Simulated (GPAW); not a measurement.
# Local fields in the sheet polarisability of ZnCl2

What do local fields do to the response of ZnCl2?

Method: LDA and many-body steps on it, plane waves, in GPAW 26.7.0.

The database entry behind the starting cell has ideal inner coordinates that were not refined, so it need not match the best structure at ambient conditions.

## (1) Set-up

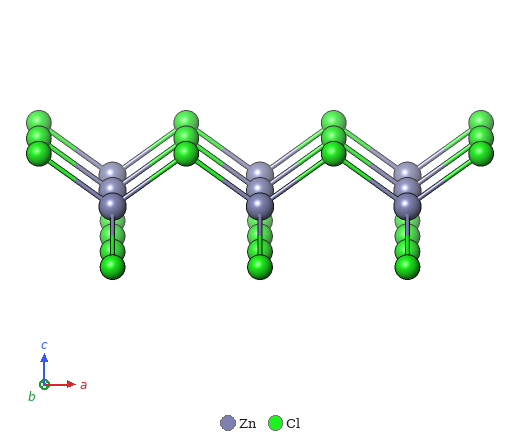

The cell as given, nearly edge on (zinc blue, chlorine green). 3×3×1 cells are drawn. Some periodic images of atoms are drawn too.

The cell holds 3 atoms: 1 Zn and 2 Cl. Its edges and angles: a = 3.700 Å, b = 3.700 Å, c = 13.700 Å, α = 90.0°, β = 90.0°, γ = 90.0°. It derives from ZnCl2. Vacuum lies along c.

Structure file:

```xyz
3
Lattice="3.7000 0.0000 0.0000 0.0000 3.7000 0.0000 0.0000 0.0000 13.7000" Properties=species:S:1:pos:R:3
Zn    1.8500    1.8500    6.8500
Cl    0.0000    1.8500    8.1837
Cl    1.8500    0.0000    5.5162
```

## (2) Empty states on the mesh, 14×14×1 mesh, 79 bands

This step: GPAW 26.7.0; DFT, LDA, plane waves, PAW.

The sums over transitions need many empty states on a uniform mesh; this step solves for them.

File run.py:

```python
import json
import numpy as np
from gpaw.mpi import world
from gpaw import GPAW

calc = GPAW('gs.gpw').fixed_density(kpts={'size': (14, 14, 1), 'gamma': True},
    nbands=92,
    convergence={'bands': 79},
    update_fermi_level=True,
    txt='nscf.txt')
calc.write('full.gpw', mode='all')
res = {}
kpts = calc.get_ibz_k_points()
res['kpts'] = kpts
res['eigenvalues'] = [calc.get_eigenvalues(kpt=k) for k in range(len(kpts))]
res['n_electrons'] = calc.get_number_of_electrons()

if world.rank == 0:
    with open('result.json', 'w') as f:
        json.dump(res, f, default=lambda x: x.tolist())
```

Launch:

```console
mpirun -n 4 gpaw python run.py
```

Numbers of over 12 decimals in the logs are rounded to 6 here.

Output:

```text
Diagonalizing LCAO Hamiltonian
Converting LCAO to pw mode
convergence criteria:
- Maximum integral of absolute [eigenst]ate change: 4e-08 eV^2 / valence electron
maximum number of iterations: 100

SCF iterations
|iter     |     time |      energy | eigst |  dens |
|iter:   1|  |             | +4.24 |       |
|iter:   2|  |             | +2.93 |       |
|iter:   3|  |             | +2.08 |       |
[...]
|iter:  14|  |             | -6.38 |       |
|iter:  15|  |             | -6.92 |       |
|iter:  16|  |             | -7.50c|       |
SCF steps: 16
  __  _  _
 | _ |_)|_||  |
 |__||  | ||/\| - 26.7.0

Input parameters:
  mode=PW(ecut=600.0),
  convergence={'bands': 79},
  gpts=array([21, 21, 80]),
  kpts=MonkhorstPack(size=(14, 14, 1), gamma=True),
  maxiter=100,
  nbands=92,
  occupations=Occupations(name='fermi-dirac', width=0.001, fixmagmom=False),
  parallel={},
  xc=XC(name='LDA')
# Writing to full.gpw (mode='all')
  [... matrices ...]

timing:  # [seconds]
  Total: 0.118  # ━━━━━━━━━━━━━━━━━━━━━━━━━━━━━━━━━━━━━━━━━━━━━━━━━━━━━━━━━━━
```

The job ended after 2.3 min (4 MPI ranks of Arm Neoverse V1, shared host; peak memory 1.3 GiB; 9.1 min of CPU time).

This step gave:

```
gap                                                           : 4.119 eV
k of the valence top                                          : 0.1429, 0, 0
k of the conduction bottom                                    : 0, 0, 0
least direct gap                                              : 4.120 eV
k points computed                                             : 36
lowest point of the top converged band, above the valence top : 30.90 eV
```

On this mesh the gap is 4.119 eV.

## (3) RPA response

The response function is computed on a frequency grid, with local fields up to the given cutoff.

This step: linear response, RPA, on LDA, plane waves, PAW.

File run.py:

```python
import json
import numpy as np
from gpaw.mpi import world
from gpaw.response.df import DielectricFunction

df = DielectricFunction('full.gpw',
    ecut=50,
    nbands=79,
    eta=0.2,
    frequencies={'type': 'nonlinear', 'domega0': 0.05, 'omega2': 10.0},
    intraband=False,
    truncation='2D',
    txt='df.txt')
res = {'optical': {}, 'eels': []}
for d in 'x':
    y0, y = df.get_polarizability(direction=d, xc='RPA', filename=None)
    res['optical'][d] = [y0.real, y0.imag, y.real, y.imag]
res['w'] = df.get_frequencies()
for q_c in [[0.0714285714, 0, 0], [0.2142857143, 0, 0], [0.5, 0, 0], [0.7857142857, 0, 0], [1.2142857143, 0, 0]]:
    res['eels'].append(df.get_eels_spectrum(q_c=q_c, xc='RPA', filename=None))

if world.rank == 0:
    with open('result.json', 'w') as f:
        json.dump(res, f, default=lambda x: x.tolist())
```

Launch:

```console
mpirun -n 4 gpaw python run.py
```

Output:

```text
Using integrator: PointIntegrator
NonLinearFrequencyDescriptor(from 0.000 to 48.331 eV, 323 points)
Nonperiodic BCs:  [False False  True]
Using integrator: PointIntegrator
NonLinearFrequencyDescriptor(from 0.000 to 48.331 eV, 323 points)
Nonperiodic BCs:  [False False  True]

Calculating chi0 body with:
    Ground state adapter containing:
    Number of spins: 1
    Number of kpoints: 196
    Number of irreducible kpoints: 36
    Number of completely occupied states: 13
    Number of partially occupied states: 13
    Occupied states memory: 6.998291015625 M / cpu

    Linear response parametrization:
    q_c: [0.0, 0.0, 0.0]
    Number of frequency points: 323
    Planewave cutoff: 50.0
    Number of bands: 79
    Number of planewaves: 131
    Broadening (eta): 0.2
    comm.size: 4
    kncomm.size: 4
    blockcomm.size: 1

    Memory estimate of potentially large arrays:
        chi0_wGG: 84.579514 M / cpu
Integrating chi0 body.

Symmetries of q_c:
    Direct symmetries (Uq -> q): 8
    Indirect symmetries (TUq -> q): 8
In total 16 allowed symmetries.

  [... matrices ...]
36 groups of equivalent kpoints. 81.632653% reduction.

Integral kind: spectral function

Calculating chi0 optical extensions with:
    Ground state adapter containing:
    Number of spins: 1
    Number of kpoints: 196
    Number of irreducible kpoints: 36
    Number of completely occupied states: 13
    Number of partially occupied states: 13
    Occupied states memory: 6.998291015625 M / cpu

    Linear response parametrization:
    Number of frequency points: 323
    Planewave cutoff: 50.0
    Number of bands: 79
    Number of planewaves: 131
    Broadening (eta): 0.2
Integrating chi0 head and wings.

Symmetries of q_c:
    Direct symmetries (Uq -> q): 8
    Indirect symmetries (TUq -> q): 8
In total 16 allowed symmetries.

  [... matrices ...]
36 groups of equivalent kpoints. 81.632653% reduction.

Integral kind: spectral function wings

Calculating chi0 body with:
    Ground state adapter containing:
    Number of spins: 1
    Number of kpoints: 196
    Number of irreducible kpoints: 36
    Number of completely occupied states: 13
    Number of partially occupied states: 13
    Occupied states memory: 6.998291015625 M / cpu

    Linear response parametrization:
    q_c: [0.0714285714, 0.0, 0.0]
    Number of frequency points: 323
    Planewave cutoff: 50.0
    Number of bands: 79
    Number of planewaves: 137
    Broadening (eta): 0.2
    comm.size: 4
    kncomm.size: 4
    blockcomm.size: 1

    Memory estimate of potentially large arrays:
        chi0_wGG: 92.504684 M / cpu
Integrating chi0 body.

Symmetries of q_c:
    Direct symmetries (Uq -> q): 2
    Indirect symmetries (TUq -> q): 2
In total 4 allowed symmetries.

  [... matrices ...]
112 groups of equivalent kpoints. 42.857143% reduction.

Integral kind: spectral function

[... 4 further calls ...]
```

It took 1.7 min on 4 MPI ranks; peak memory 2.3 GiB; 6.7 min of CPU time.

Numbers from this step:

| Property | Result |
| --- | --- |
| static polarisability of the sheet (Å) | 0.8968 |
| the same without local fields | 1.105 |

The static value is 0.90.

The Im polarisability of the sheet has structure finer than the step of the table below, so its rows give means over 2.5 eV, whole bins alone (the curve runs from 0 to 39.8 eV). Peaks (eV: height): xx, no local fields 6.20: 1.59, 8.20: 2.32, 10.40: 2.38; xx, local fields 6.20: 1.40, 8.40: 1.70, 10.60: 1.46.

RPA, broadening 0.2 eV. Im polarisability of the sheet against photon energy; means over each step:

```csv
photon energy (eV),"xx, no local fields (Å)","xx, local fields (Å)"
2.5,0.0341,0.0300
5.0,0.677,0.611
7.5,1.58,1.20
10.0,1.87,1.19
12.5,1.01,0.823
15.0,0.477,0.448
17.5,0.337,0.294
20.0,0.228,0.256
22.5,0.118,0.222
25.0,0.0635,0.159
27.5,0.0389,0.131
30.0,0.0293,0.118
32.5,0.0201,0.0980
35.0,0.0133,0.0291
37.5,0.00561,0.00762
```

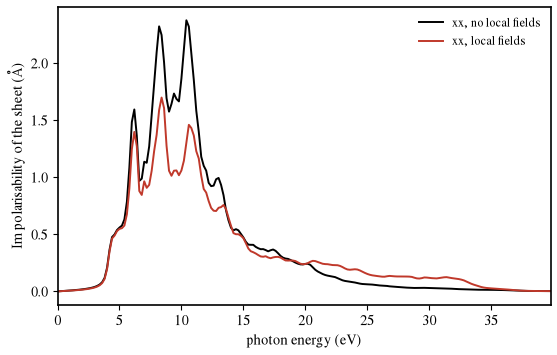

Im polarisability of the sheet, plotted against photon energy.

## (4) RPA response, local-field cutoff (14×14×1 mesh, 79 bands, screening to 15 eV, broadening 0.2 eV)

run.py: that of step 3 with these lines changed.

```diff
@@ -6,3 +6,3 @@
 df = DielectricFunction('full.gpw',
-    ecut=50,
+    ecut=15,
     nbands=79,
@@ -18,3 +18,3 @@
 res['w'] = df.get_frequencies()
-for q_c in [[0.0714285714, 0, 0], [0.2142857143, 0, 0], [0.5, 0, 0], [0.7857142857, 0, 0], [1.2142857143, 0, 0]]:
+for q_c in [[0.5, 0, 0]]:
     res['eels'].append(df.get_eels_spectrum(q_c=q_c, xc='RPA', filename=None))
```

Launch:

```console
mpirun -n 4 gpaw python run.py
```

Output:

```text
Using integrator: PointIntegrator
NonLinearFrequencyDescriptor(from 0.000 to 48.331 eV, 323 points)
Nonperiodic BCs:  [False False  True]
Using integrator: PointIntegrator
NonLinearFrequencyDescriptor(from 0.000 to 48.331 eV, 323 points)
Nonperiodic BCs:  [False False  True]

Calculating chi0 body with:
    Ground state adapter containing:
    Number of spins: 1
    Number of kpoints: 196
    Number of irreducible kpoints: 36
    Number of completely occupied states: 13
    Number of partially occupied states: 13
    Occupied states memory: 6.998291015625 M / cpu

    Linear response parametrization:
    q_c: [0.0, 0.0, 0.0]
    Number of frequency points: 323
    Planewave cutoff: 15.0
    Number of bands: 79
    Number of planewaves: 29
    Broadening (eta): 0.2
    comm.size: 4
    kncomm.size: 4
    blockcomm.size: 1

    Memory estimate of potentially large arrays:
        chi0_wGG: 4.144943 M / cpu
Integrating chi0 body.

Symmetries of q_c:
    Direct symmetries (Uq -> q): 8
    Indirect symmetries (TUq -> q): 8
In total 16 allowed symmetries.

  [... matrices ...]
36 groups of equivalent kpoints. 81.632653% reduction.

Integral kind: spectral function

Calculating chi0 optical extensions with:
    Ground state adapter containing:
    Number of spins: 1
    Number of kpoints: 196
    Number of irreducible kpoints: 36
    Number of completely occupied states: 13
    Number of partially occupied states: 13
    Occupied states memory: 6.998291015625 M / cpu

    Linear response parametrization:
    Number of frequency points: 323
    Planewave cutoff: 15.0
    Number of bands: 79
    Number of planewaves: 29
    Broadening (eta): 0.2
Integrating chi0 head and wings.

Symmetries of q_c:
    Direct symmetries (Uq -> q): 8
    Indirect symmetries (TUq -> q): 8
In total 16 allowed symmetries.

  [... matrices ...]
36 groups of equivalent kpoints. 81.632653% reduction.

Integral kind: spectral function wings

Calculating chi0 body with:
    Ground state adapter containing:
    Number of spins: 1
    Number of kpoints: 196
    Number of irreducible kpoints: 36
    Number of completely occupied states: 13
    Number of partially occupied states: 13
    Occupied states memory: 6.998291015625 M / cpu

    Linear response parametrization:
    q_c: [0.5, 0.0, 0.0]
    Number of frequency points: 323
    Planewave cutoff: 15.0
    Number of bands: 79
    Number of planewaves: 26
    Broadening (eta): 0.2
    comm.size: 4
    kncomm.size: 4
    blockcomm.size: 1

    Memory estimate of potentially large arrays:
        chi0_wGG: 3.331726 M / cpu
Integrating chi0 body.

Symmetries of q_c:
    Direct symmetries (Uq -> q): 4
    Indirect symmetries (TUq -> q): 4
In total 8 allowed symmetries.

  [... matrices ...]
64 groups of equivalent kpoints. 67.346939% reduction.

Integral kind: spectral function
```

Wall time 25 s (4 MPI ranks); peak memory 1.4 GiB; 98 s of CPU time.

Numbers from this step:

- static polarisability of the sheet (Å): 0.9462
- the same without local fields: 1.105

The static value is 0.95.

The Im polarisability of the sheet has structure finer than the step of the table below, so its rows give means over 2.5 eV, whole bins alone (the curve runs from 0 to 39.8 eV). Peaks (eV: height): xx, no local fields 6.20: 1.59, 8.20: 2.32, 10.40: 2.38; xx, local fields 6.20: 1.42, 8.40: 1.82, 10.60: 1.76.

RPA, broadening 0.2 eV. Im polarisability of the sheet against photon energy; means over each step:

```csv
photon energy (eV),"xx, no local fields (Å)","xx, local fields (Å)"
2.5,0.0341,0.0303
5.0,0.677,0.612
7.5,1.58,1.23
10.0,1.87,1.39
12.5,1.01,0.908
15.0,0.477,0.482
17.5,0.337,0.336
20.0,0.228,0.307
22.5,0.118,0.234
25.0,0.0635,0.139
27.5,0.0389,0.0906
30.0,0.0293,0.0585
32.5,0.0201,0.0336
35.0,0.0133,0.0179
37.5,0.00561,0.00706
```

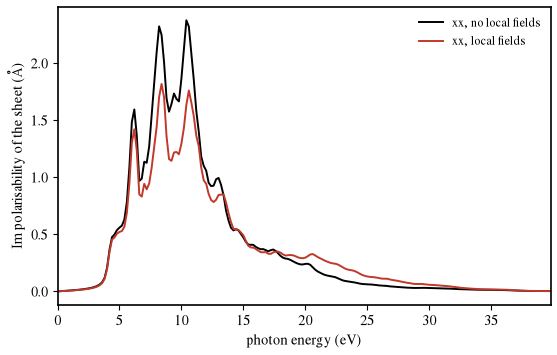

Im polarisability of the sheet, plotted against photon energy.

## (5) RPA response, fewer bands (14×14×1 mesh, 15 bands, screening to 50 eV, broadening 0.2 eV)

run.py: that of step 4 with these lines changed.

```diff
@@ -6,4 +6,4 @@
 df = DielectricFunction('full.gpw',
-    ecut=15,
-    nbands=79,
+    ecut=50,
+    nbands=15,
     eta=0.2,
@@ -18,3 +18,3 @@
 res['w'] = df.get_frequencies()
-for q_c in [[0.5, 0, 0]]:
+for q_c in []:
     res['eels'].append(df.get_eels_spectrum(q_c=q_c, xc='RPA', filename=None))
```

Launch:

```console
mpirun -n 4 gpaw python run.py
```

Output:

```text
Using integrator: PointIntegrator
NonLinearFrequencyDescriptor(from 0.000 to 21.961 eV, 231 points)
Nonperiodic BCs:  [False False  True]
Using integrator: PointIntegrator
NonLinearFrequencyDescriptor(from 0.000 to 21.961 eV, 231 points)
Nonperiodic BCs:  [False False  True]

Calculating chi0 body with:
    Ground state adapter containing:
    Number of spins: 1
    Number of kpoints: 196
    Number of irreducible kpoints: 36
    Number of completely occupied states: 13
    Number of partially occupied states: 13
    Occupied states memory: 6.998291015625 M / cpu

    Linear response parametrization:
    q_c: [0.0, 0.0, 0.0]
    Number of frequency points: 231
    Planewave cutoff: 50.0
    Number of bands: 15
    Number of planewaves: 131
    Broadening (eta): 0.2
    comm.size: 4
    kncomm.size: 4
    blockcomm.size: 1

    Memory estimate of potentially large arrays:
        chi0_wGG: 60.488754 M / cpu
Integrating chi0 body.

Symmetries of q_c:
    Direct symmetries (Uq -> q): 8
    Indirect symmetries (TUq -> q): 8
In total 16 allowed symmetries.

  [... matrices ...]
36 groups of equivalent kpoints. 81.632653% reduction.

Integral kind: spectral function

Calculating chi0 optical extensions with:
    Ground state adapter containing:
    Number of spins: 1
    Number of kpoints: 196
    Number of irreducible kpoints: 36
    Number of completely occupied states: 13
    Number of partially occupied states: 13
    Occupied states memory: 6.998291015625 M / cpu

    Linear response parametrization:
    Number of frequency points: 231
    Planewave cutoff: 50.0
    Number of bands: 15
    Number of planewaves: 131
    Broadening (eta): 0.2
Integrating chi0 head and wings.

Symmetries of q_c:
    Direct symmetries (Uq -> q): 8
    Indirect symmetries (TUq -> q): 8
In total 16 allowed symmetries.

  [... matrices ...]
36 groups of equivalent kpoints. 81.632653% reduction.

Integral kind: spectral function wings
```

Wall time 5.5 s (4 MPI ranks); peak memory 1.5 GiB.

Numbers from this step:

| Item | Value |
| --- | --- |
| static polarisability of the sheet (Å) | 0.5193 |
| the same without local fields | 0.5497 |

## (6) RPA response, scissors (14×14×1 mesh, 79 bands, screening to 50 eV, broadening 0.2 eV)

run.py: that of step 5 with these lines changed.

```diff
@@ -7,3 +7,3 @@
     ecut=50,
-    nbands=15,
+    nbands=79,
     eta=0.2,
@@ -12,2 +12,3 @@
     truncation='2D',
+    eshift=1.5,
     txt='df.txt')
```

Launch:

```console
mpirun -n 4 gpaw python run.py
```

Output:

```text
Using integrator: PointIntegrator
NonLinearFrequencyDescriptor(from 0.000 to 48.331 eV, 323 points)
Nonperiodic BCs:  [False False  True]
Using integrator: PointIntegrator
NonLinearFrequencyDescriptor(from 0.000 to 48.331 eV, 323 points)
Nonperiodic BCs:  [False False  True]

Calculating chi0 body with:
    Ground state adapter containing:
    Number of spins: 1
    Number of kpoints: 196
    Number of irreducible kpoints: 36
    Number of completely occupied states: 13
    Number of partially occupied states: 13
    Occupied states memory: 6.998291015625 M / cpu

[...]
Number of spins: 1
    Number of kpoints: 196
    Number of irreducible kpoints: 36
    Number of completely occupied states: 13
    Number of partially occupied states: 13
    Occupied states memory: 6.998291015625 M / cpu

    Linear response parametrization:
    Number of frequency points: 323
    Planewave cutoff: 50.0
    Number of bands: 79
    Number of planewaves: 131
    Broadening (eta): 0.2
Integrating chi0 head and wings.

Symmetries of q_c:
    Direct symmetries (Uq -> q): 8
    Indirect symmetries (TUq -> q): 8
In total 16 allowed symmetries.

  [... matrices ...]
36 groups of equivalent kpoints. 81.632653% reduction.

Integral kind: spectral function wings
```

It took 17 s on 4 MPI ranks; peak memory 2 GiB.

Numbers from this step:

| Item | Value |
| --- | --- |
| static polarisability of the sheet (Å) | 0.7690 |
| the same without local fields | 0.9387 |

The static value is 0.77.

## (7) RPA response, unknown integration mode (14×14×1 mesh, 79 bands, screening to 30 eV, broadening 0.2 eV)

run.py: that of step 6 with these lines changed.

```diff
@@ -6,3 +6,3 @@
 df = DielectricFunction('full.gpw',
-    ecut=50,
+    ecut=30,
     nbands=79,
@@ -12,3 +12,3 @@
     truncation='2D',
-    eshift=1.5,
+    integrationmode='gaussian',
     txt='df.txt')
```

Launch:

```console
mpirun -n 4 gpaw python run.py
```

Output:

```text

--- the script ended with ---
ValueError: Integration mode "gaussian" not implemented.
```

The job ended after 12 s (4 MPI ranks; peak memory 0.69 GiB).

The run stopped with an error after 12 s.

The program's words: ValueError: Integration mode "gaussian" not implemented.

The fault put into this input: unknown integration mode.

## (8) The runs together

Times are wall times on 4 MPI ranks of Arm Neoverse V1, shared host, good to a factor of about two.

The polarisability of a sheet is α = (ε − 1) L / 4π, with L the height of the cell, and does not depend on L.

```csv
run,static polarisability (Å),without local fields,time
RPA response,0.90,1.10,1.7 min
"RPA response, local-field cutoff (14×14×1 mesh, 79 bands, screening to 15 eV, broadening 0.2 eV)",0.95,1.10,25 s
"RPA response, fewer bands (14×14×1 mesh, 15 bands, screening to 50 eV, broadening 0.2 eV)",0.52,0.55,5.5 s
"RPA response, scissors (14×14×1 mesh, 79 bands, screening to 50 eV, broadening 0.2 eV)",0.77,0.94,17 s
```

## (9) What came out

```yaml
rpa_response: static polarisability (Å) 0.90
rpa_response_local_field_cutoff_14x14x1_mesh_79_bands_screening_to_15_ev_broadening_0p2_ev: static polarisability (Å) 0.95
rpa_response_fewer_bands_14x14x1_mesh_15_bands_screening_to_50_ev_broadening_0p2_ev: static polarisability (Å) 0.52
rpa_response_scissors_14x14x1_mesh_79_bands_screening_to_50_ev_broadening_0p2_ev: static polarisability (Å) 0.77
```

In words: In the optical limit the electronic static polarisability (Å) is 0.90, against 1.10 without local fields. RPA response, local-field cutoff (14×14×1 mesh, 79 bands, screening to 15 eV, broadening 0.2 eV): static polarisability (Å) = 0.95. RPA response, fewer bands (14×14×1 mesh, 15 bands, screening to 50 eV, broadening 0.2 eV): static polarisability (Å) = 0.52. RPA response, scissors (14×14×1 mesh, 79 bands, screening to 50 eV, broadening 0.2 eV): static polarisability (Å) = 0.77. ε(0) converges slowly with a Γ-centred mesh, and this one is not shown settled. Unless a shift is named, the levels are those of the density functional, and only a kernel with a long-range part can bind an exciton.

[Paths, hosts, dates, memory and timing lines, banners, echoed tables and standing remarks are left out of the program output.]

[Logs are printed without paths, hosts, clocks, repeated set-up lines and the standing remarks that a program may print on its own settings, such as how far it seeks lower states.]

[Runs of the session that timed out or met a known fault of the program may be left out.]

[Hosts, paths, dates, database ids (printed as entryN), source tags and the programs' standing remarks are cut or masked in the printed files.]
